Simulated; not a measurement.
**Run report: GaNH2Cl2, geometry relaxation**

GaNH2Cl2, computed with RKS PBE0-D4/def2-SVP.

The input holds or restrains some coordinates. Forces given for the steps count only the free coordinates. Figures and captions count atoms from 1; the log counts them from 0 in places.

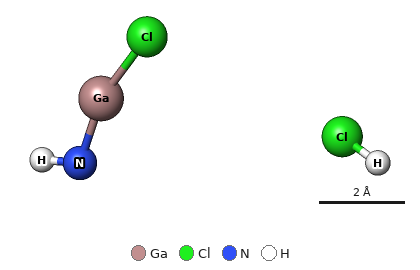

*The structure as given in the input (ball-and-stick view, seen at an oblique angle). Sticks mark near contacts.*

Bond lengths as drawn: Cl–Ga 2.08 Å, Cl–H 1.28 Å, Ga–N 1.75 Å and H–N 1.02 Å.

**Input file**
```yaml
crystal:
  periodic: [false, false, false]
  atoms:
    - {symbol: Ga, position_ang: [-1.165300, 0.574700, 2.234900]}
    - {symbol: Cl, position_ang: [3.151000, -0.970400, -3.813200]}
    - {symbol: N, position_ang: [-2.868900, 0.566500, 1.841100]}
    - {symbol: H, position_ang: [3.430100, -1.318200, -5.009300]}
    - {symbol: Cl, position_ang: [0.912300, 0.588100, 2.070700]}
    - {symbol: H, position_ang: [-3.459200, 0.559200, 2.675900]}
basis:
  gaussian: {orbitals: def2-SVP}
hamiltonian: {xc: pbe0, dispersion: d4}
relax: {f_tol: 0.04, max_steps: 150, escape_saddle: false, constraints: [{distance: [1, 3]}, {distance: [0, 1]}, {distance: [2, 3]}]}
```

Hardware: 4 threads of Arm Neoverse V2, 23 GiB of memory available, shared host.

Launch command:
```bash
dft run in.yaml --threads 4 --pin off --events-out ev --progress --plain --max-ram 9574MiB
```

**Output**
```
Functional definition: PBE0
  name "PBE0"
  cite "Adamo & Barone, J. Chem. Phys. 110, 6158 (1999) doi:10.1063/1.478522"
  cite "Perdew, Burke & Ernzerhof, Phys. Rev. Lett. 77, 3865 (1996) doi:10.1103/PhysRevLett.77.3865"
  parent pbe
  parameter a = 0.25
  parameter kappa = 0.804
  parameter beta = 0.06672455060314922
  exchange = (1 - a)*pbe_x(kappa = kappa, mu = beta*pi^2/3) + a*exact_x
  correlation = pbe_c(beta = beta)
943 factors; integrals over basis functions are off by at most 2.9e-4 eV
mean field evaluation 1: about -78901.6863 eV, gradient 6.9e1 eV
mean field evaluation 2: about -78807.0769 eV, gradient 1.6e2 eV
mean field evaluation 4: about -78912.4592 eV, gradient 1.6e1 eV
mean field evaluation 8: about -78913.0039 eV, gradient 3.6e-1 eV
mean field evaluation 16: about -78913.0134 eV, gradient 2.2e-5 eV
mean field -78913.01340851 eV, -2899.9997536009 hartree, gradient 2.2e-5 eV, S^2 0.000000; 0 other end points of the search recorded, 0 dependent functions left out
the calculation of the forces begins
reference -78913.01344350 eV, -2899.9997548869 hartree; 37, 37 occupied and 55, 55 virtual orbitals, 943 factors
relax step   1: F+E_penalty+E_count = -78913.08434181 eV  Δ(F+E_penalty+E_count) = +0.000e0 eV  max|allowed force component| = 1.315e0 eV/Å  Δτ_max = 0.0000 Å  (29 SCF iters, accepted)
  distance Cl 1 - H 3 held at 1.276525 Å   reaction = -8.8830e-1 eV/Å
  distance Ga 0 - Cl 1 held at 7.589288 Å   reaction = -6.7197e-1 eV/Å
  distance N 2 - H 3 held at 9.495129 Å   reaction = +6.5485e-1 eV/Å
these checks for a lower state are left out or cut short: starts, cluster_reference, orbital_swaps, neighbouring_geometries, increment
943 factors; integrals over basis functions are off by at most 2.8e-4 eV
mean field -78913.04084518 eV, -2900.0007618802 hartree, gradient 2.5e-5 eV, S^2 0.000000; 0 other end points of the search recorded, 0 dependent functions left out
the calculation of the forces begins
reference -78913.04088018 eV, -2900.0007631665 hartree; 37, 37 occupied and 55, 55 virtual orbitals, 943 factors
relax step   2: F+E_penalty+E_count = -78913.11171273 eV  Δ(F+E_penalty+E_count) = -2.737e-2 eV  max|allowed force component| = 4.032e-1 eV/Å  Δτ_max = 0.0324 Å  (31 SCF iters, accepted)
  distance Cl 1 - H 3 held at 1.276525 Å   reaction = -4.6628e-1 eV/Å
  distance Ga 0 - Cl 1 held at 7.589288 Å   reaction = -1.7241e-1 eV/Å
  distance N 2 - H 3 held at 9.495129 Å   reaction = +2.2035e-1 eV/Å
these checks for a lower state are left out or cut short: starts, cluster_reference, orbital_swaps, neighbouring_geometries, increment
943 factors; integrals over basis functions are off by at most 2.7e-4 eV
mean field evaluation 32: about -78913.0451 eV, gradient 2.4e-5 eV
mean field -78913.04506199 eV, -2900.0009168449 hartree, gradient 2.4e-5 eV, S^2 0.000000; 0 other end points of the search recorded, 0 dependent functions left out
the calculation of the forces begins
reference -78913.04509702 eV, -2900.0009181326 hartree; 37, 37 occupied and 55, 55 virtual orbitals, 943 factors
relax step   3: F+E_penalty+E_count = -78913.11607314 eV  Δ(F+E_penalty+E_count) = -4.360e-3 eV  max|allowed force component| = 3.230e-2 eV/Å  Δτ_max = 0.0156 Å  (32 SCF iters, accepted)
  distance Cl 1 - H 3 held at 1.276525 Å   reaction = -2.6282e-1 eV/Å
  distance Ga 0 - Cl 1 held at 7.589288 Å   reaction = +3.2700e-2 eV/Å
  distance N 2 - H 3 held at 9.495129 Å   reaction = -2.8527e-2 eV/Å
```

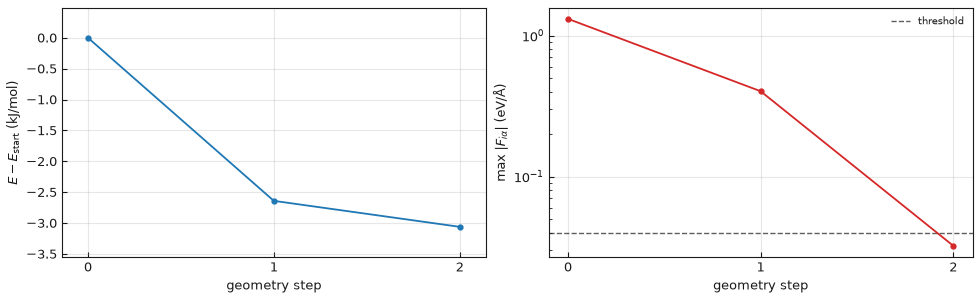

*Progress of the restrained relaxation, step by step (the first geometry is step 0 here and step 1 in the log).*

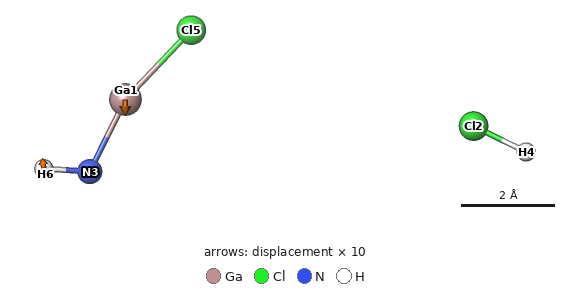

*The starting structure with the displacements as orange arrows, magnified 10 times (ball-and-stick view, seen on its broad side). The two geometries are laid on each other by the best rigid fit.*

Ga1 moves most after the best rigid fit: 0.037 Å. Largest moves by element: Ga 0.037 Å, H 0.024 Å, Cl 0.006 Å, N 0.005 Å. Among the contacts that change: Ga1–N3 1.749 → 1.711 Å, Ga1–Cl5 2.084 → 2.113 Å, N3–H6 1.022 → 1.027 Å. After 2 geometry steps the energy has fallen by 3.06 kJ/mol. The largest force component goes from 1.3 to 0.032 eV/Å. (Atoms are counted from 1 in the order of the input.)

```
943 factors; integrals over basis functions are off by at most 2.7e-4 eV
mean field -78913.04506199 eV, -2900.0009168449 hartree, gradient 2.4e-5 eV, S^2 0.000000; 1 other end points of the search recorded, 0 dependent functions left out
the calculation of the forces begins
reference -78913.04509702 eV, -2900.0009181326 hartree; 37, 37 occupied and 55, 55 virtual orbitals, 943 factors
Total energy: -78913.11610817 eV, -2900.0035277442 hartree
Atom 0 at    -1.203525     0.574280     2.206782 Å, force     0.024046    -0.000469    -0.032086 eV/Å
Atom 1 at     3.172592    -0.969788    -3.798444 Å, force    -0.062895     0.079197     0.273322 eV/Å
Atom 2 at    -2.872661     0.566239     1.832371 Å, force     0.005252     0.000056     0.052813 eV/Å
Atom 3 at     3.452163    -1.317525    -4.994453 Å, force     0.062208    -0.078735    -0.271357 eV/Å
Atom 4 at     0.905723     0.587722     2.074597 Å, force    -0.017108    -0.000160     0.006636 eV/Å
Atom 5 at    -3.454291     0.558972     2.679247 Å, force    -0.011503     0.000111    -0.029327 eV/Å
Dipole moment:     0.305822    -0.078640     0.078180 e Å
```

**Trajectory as extended XYZ (Å, eV, eV/Å), 3 frames, from step=1 to step=3**
```
6
Properties=species:S:1:pos:R:3:forces:R:3 step=1 energy=-78913.08434
Ga   -1.1653    0.5747    2.2349   -1.6969  -0.0099  -0.2164
Cl    3.1510   -0.9704   -3.8132   -0.0626   0.0793   0.2735
N    -2.8689    0.5665    1.8411    1.2209   0.0073   0.0327
H     3.4301   -1.3182   -5.0093    0.0620  -0.0788  -0.2714
Cl    0.9123    0.5881    2.0707    0.5542   0.0034  -0.0314
H    -3.4592    0.5592    2.6759   -0.0776  -0.0014   0.2131
6
Properties=species:S:1:pos:R:3:forces:R:3 step=2 energy=-78913.11171
Ga   -1.1925    0.5721    2.2176   -0.5023   0.0014  -0.1336
Cl    3.1672   -0.9694   -3.8002   -0.0628   0.0792   0.2733
N    -2.8758    0.5664    1.8328    0.5135   0.0014   0.0780
H     3.4467   -1.3171   -4.9963    0.0622  -0.0787  -0.2714
Cl    0.9148    0.5885    2.0700    0.0108  -0.0019   0.0093
H    -3.4604    0.5593    2.6762   -0.0214  -0.0014   0.0443
6
Properties=species:S:1:pos:R:3:forces:R:3 step=3 energy=-78913.11607
Ga   -1.2035    0.5743    2.2068    0.0240  -0.0005  -0.0321
Cl    3.1726   -0.9698   -3.7984   -0.0629   0.0792   0.2733
N    -2.8727    0.5662    1.8324    0.0053   0.0001   0.0528
H     3.4522   -1.3175   -4.9945    0.0622  -0.0787  -0.2714
Cl    0.9057    0.5877    2.0746   -0.0171  -0.0002   0.0066
H    -3.4543    0.5590    2.6792   -0.0115   0.0001  -0.0293
```

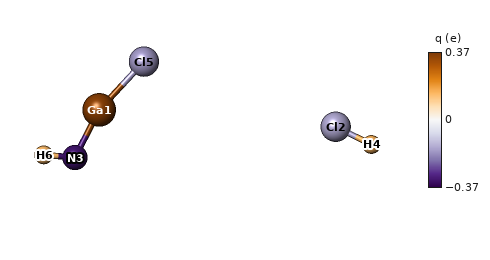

*Mulliken charges, as the colour of each atom (ball-and-stick view, seen on its broad side; atoms are numbered from 1 in the order of the input).*

By element: Ga +0.35, Cl −0.17 to −0.15, N −0.32 and H +0.14 to +0.15 e.

**Key numbers**

| quantity | value |
| --- | --- |
| outcome | converged under the restraints of the input |
| total energy | −78913.1161 eV |
| mean-field energy | −78913.0451 eV |
| dispersion energy | −0.0710 eV |
| SCF solution under orbital rotations | stable |
| largest force (length of the vector) at the end, held atoms and coordinates included | 0.291 eV/Å |
| dipole moment | 1.56 D |
| wall time | 4.2 s (CPU time 13 s) |
| peak memory | 0.2 GiB |
